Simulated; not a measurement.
# Al₂H₂ (triplet): one geometry, many settings at distance Al1–H3 = 1.437 Å

Aim: run Al₂H₂ (triplet) at one geometry under a spread of methods and options, and see what each costs and gives.

Computed with an electronic-structure code, Gaussian basis. Level: the settings change from run to run.

20 further runs of the same task are left out: 16 that didn't finish, 4 set aside as unsound or not needed.

### Step 1. The geometry

The geometry derives from a PBE0/def2-TZVP stationary point (not a proven minimum). One bond is set to the value named and the two fragments are kept rigid.

4 atoms, charge 0, spin multiplicity 3.

Atoms are counted from 1 here; the program's logs count them from 0.

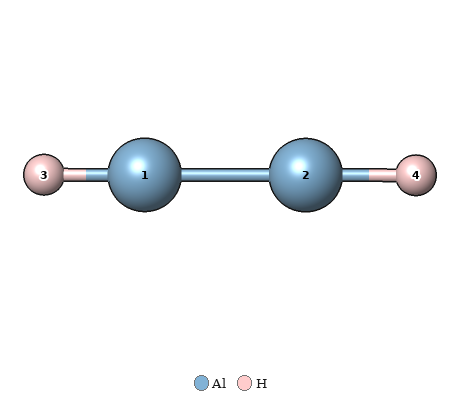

The geometry (aluminium light blue, hydrogen pink); atoms are numbered from 1 in the order of the file.

### Step 2. CISD/cc-pVDZ

Contents of in.yaml:

```yaml
crystal:
  periodic: [false, false, false]
  atoms:
    - {symbol: Al, position_ang: [0.000000, 0.000000, 1.184392]}
    - {symbol: Al, position_ang: [0.000000, 0.000000, -1.115620]}
    - {symbol: H, position_ang: [0.000000, 0.000000, 2.621392]}
    - {symbol: H, position_ang: [0.000000, 0.000000, -2.690163]}
basis:
  gaussian: {orbitals: cc-pVDZ}
magnetization: {spin_polarized: false, initial_magnetization: 2}
correlation: {active_space: {ras: {orbitals: [3, 2, 31], electrons: 8, max_holes: 2, max_particles: 2}, fixed_orbitals: true}}
scf: {lower_state_search: off}
```

Command:

```bash
> dft run in.yaml --threads 1 --pin off --events-out ev --progress --plain --max-ram 2393MiB
```

Log:

```text
Functional definition: HF
  name "HF"
  cite "Fock, Z. Phys. 61, 126 (1930) doi:10.1007/BF01340294"
  parent pbe
  exchange = exact_x
  correlation = 0
these checks for a lower state are left out or cut short: stability, starts, cluster_reference, orbital_swaps, neighbouring_geometries, increment
448 factors; integrals over basis functions are off by at most 1.2e-3 eV
mean field evaluation 1: about -13194.3245 eV, gradient 9.2e0 eV
mean field evaluation 2: about -13194.3270 eV, gradient 9.2e0 eV
mean field evaluation 4: about -13195.1295 eV, gradient 4.8e-1 eV
mean field evaluation 8: about -13195.1315 eV, gradient 6.3e-5 eV
mean field -13195.13152480 eV, -484.9121395549 hartree, gradient 2.6e-6 eV, S^2 2.000000; 0 other end points of the search recorded, 0 dependent functions left out
reference -13195.13152480 eV, -484.9121395549 hartree; 15, 13 occupied and 31, 33 virtual orbitals, 448 factors
state -13198.60049689 eV, -485.0396219281 hartree
Total energy: -13198.60049689 eV, -485.0396219281 hartree
Checks for a lower state left out: stability, starts, cluster_reference, orbital_swaps, neighbouring_geometries, increment
```

It took 2 s on 1 thread of AMD EPYC 7R43, shared host.

From the report: 21,182 determinants.

### Step 3. HF/STO-3G

Contents of in.yaml:

```yaml
crystal:
  periodic: [false, false, false]
  atoms:
    - {symbol: Al, position_ang: [0.000000, 0.000000, 1.184392]}
    - {symbol: Al, position_ang: [0.000000, 0.000000, -1.115620]}
    - {symbol: H, position_ang: [0.000000, 0.000000, 2.621392]}
    - {symbol: H, position_ang: [0.000000, 0.000000, -2.690163]}
basis:
  gaussian: {orbitals: STO-3G}
magnetization: {spin_polarized: true, initial_magnetization: 2}
hamiltonian: {xc: hf}
output: {orbitals: {seedname: orbitals}}
```

Launched as before.

Log:

```text
Functional definition: HF
  name "HF"
  cite "Fock, Z. Phys. 61, 126 (1930) doi:10.1007/BF01340294"
  parent pbe
  exchange = exact_x
  correlation = 0
210 factors; integrals over basis functions are off by at most 5.7e-5 eV
mean field evaluation 1: about -13030.6594 eV, gradient 8.3e0 eV
mean field evaluation 2: about -13030.6732 eV, gradient 8.3e0 eV
mean field evaluation 4: about -13031.4407 eV, gradient 4.4e-1 eV
mean field evaluation 8: about -13031.4448 eV, gradient 3.5e-6 eV
mean field evaluation 16: about -13032.0052 eV, gradient 9.9e-2 eV
mean field evaluation 32: about -13031.4780 eV, gradient 1.4e0 eV
mean field evaluation 64: about -13028.9271 eV, gradient 1.1e1 eV
mean field evaluation 96: about -13031.4448 eV, gradient 8.1e-5 eV
mean field -13032.00296259 eV, -478.9172754664 hartree, gradient 2.3e-5 eV, S^2 2.032728; 4 other end points of the search recorded, 0 dependent functions left out
reference -13032.00296259 eV, -478.9172754664 hartree; 15, 13 occupied and 5, 7 virtual orbitals, 210 factors
Total energy: -13032.00296259 eV, -478.9172754664 hartree
```

It took 0.54 s on 1 thread of AMD EPYC 7R43, shared host.

From the report: ⟨S²⟩ of the determinant 2.033 (pure triplet: 2.00).

### Step 4. MP2 on ROHF/STO-3G

in.yaml: that of step 3 with these lines changed.

```diff
@@ -9,4 +9,5 @@
   gaussian: {orbitals: STO-3G}
-magnetization: {spin_polarized: true, initial_magnetization: 2}
-hamiltonian: {xc: hf}
-output: {orbitals: {seedname: orbitals}}
+magnetization: {spin_polarized: false, initial_magnetization: 2}
+hamiltonian: {pseudopotentials: {relativity: none}}
+correlation: {method: mp2, electrons: all}
+accuracy: high
```

Same command.

Log (excerpt; [...] marks lines left out):

```text
Functional definition: HF
  name "HF"
  cite "Fock, Z. Phys. 61, 126 (1930) doi:10.1007/BF01340294"
  parent pbe
[...]
337 factors; integrals over basis functions are off by at most 8.1e-9 eV
[...]
mean field -13031.88253717 eV, -478.9128499136 hartree, gradient 3.9e-8 eV, S^2 2.000000; 10 other end points of the search recorded, 0 dependent functions left out
[...]
reference -13031.88253717 eV, -478.9128499136 hartree; 15, 13 occupied and 5, 7 virtual orbitals, 337 factors
second order -1.93490416 eV of doubles, -0.04389618 eV of singles
Total energy: -13033.86133751 eV, -478.9855694848 hartree
```

Run time: 1.4 s. Hardware: 1 thread of AMD EPYC 7R43, shared host.

### Step 5. BCCD(T) on ROHF/def2-SVP

in.yaml: that of step 4 with these lines changed.

```diff
@@ -8,6 +8,6 @@
 basis:
-  gaussian: {orbitals: STO-3G}
+  gaussian: {orbitals: def2-SVP}
 magnetization: {spin_polarized: false, initial_magnetization: 2}
-hamiltonian: {pseudopotentials: {relativity: none}}
-correlation: {method: mp2, electrons: all}
-accuracy: high
+hamiltonian: {pseudopotentials: {relativity: scalar}}
+correlation: {method: bccd_t, electrons: outside_noble_gas}
+scf: {lower_state_search: light}
```

The command is unchanged.

Log (excerpt; [...] marks lines left out):

```text
Functional definition: HF
  name "HF"
  cite "Fock, Z. Phys. 61, 126 (1930) doi:10.1007/BF01340294"
  parent pbe
[...]
422 factors; integrals over basis functions are off by at most 1.1e-3 eV
[...]
mean field -13212.32769018 eV, -485.5440869768 hartree, gradient 1.4e-6 eV, S^2 2.000000; 4 other end points of the search recorded, 0 dependent functions left out
determinant -13212.32769018 eV, -485.5440869768 hartree, with singles and doubles -13215.91626743 eV, -485.6759647581 hartree
determinant -13209.84716952 eV, -485.4529295237 hartree, with singles and doubles -13213.64429544 eV, -485.5924713278 hartree
determinant -13209.82630560 eV, -485.4521627890 hartree, with singles and doubles -13213.39821955 eV, -485.5834282056 hartree
10 core orbitals not correlated: weight in the atoms' cores, before any rotation towards them, 1.000 or more for the frozen orbitals, at most 0.000 for the correlated occupied ones
reference -13212.32769018 eV, -485.5440869768 hartree; 5, 3 occupied and 31, 33 virtual orbitals, 422 factors
second order -2.76412339 eV of doubles, -0.03850934 eV of singles
cycle   1  -3.58731898 eV  change    1.3e-3 eV  update   4.0e-3
[...]
cycle   8  -3.58522449 eV  change    9.4e-7 eV  update   4.3e-6
perturbative correction -0.12135289 eV, -0.0044596366 hartree
Total energy: -13216.03426756 eV, -485.6803011832 hartree
Relativity: scalar
```

Wall time 3.4 s (1 thread of AMD EPYC 7R43, shared host).

From the report: correlation -3.7066 eV; largest double amplitude 0.09.

### Step 6. All runs side by side

Where basis and cores are those of an earlier UCCSDT(Q)/cc-pVDZ run (-13198.9783 eV), and the state is the same kind, the miss against it is given.

```csv
level,correlated,functions,energy (eV),from UCCSDT(Q) (meV),time
CISD/cc-pVDZ,outside noble gas,46,-13198.6005,377.8,2 s
HF/STO-3G,,20,-13032.0030,,0.54 s
MP2 on ROHF/STO-3G,all,20,-13033.8613,,1.4 s
BCCD(T) on ROHF/def2-SVP (relativity set),outside noble gas,46,-13216.0343,,3.4 s
```

### Step 7. Summary of results

| quantity | value |
| --- | --- |
| runs | 4 |
| quickest | HF/STO-3G, 0.54 s |
| slowest | BCCD(T) on ROHF/def2-SVP (relativity set), 3.4 s |

In words: Total energies in different bases, with other cores or another treatment of relativity can't be set against each other. BCCD(T) on ROHF/def2-SVP (relativity set) took 6 times as long as HF/STO-3G; the jobs differ in more than the method.
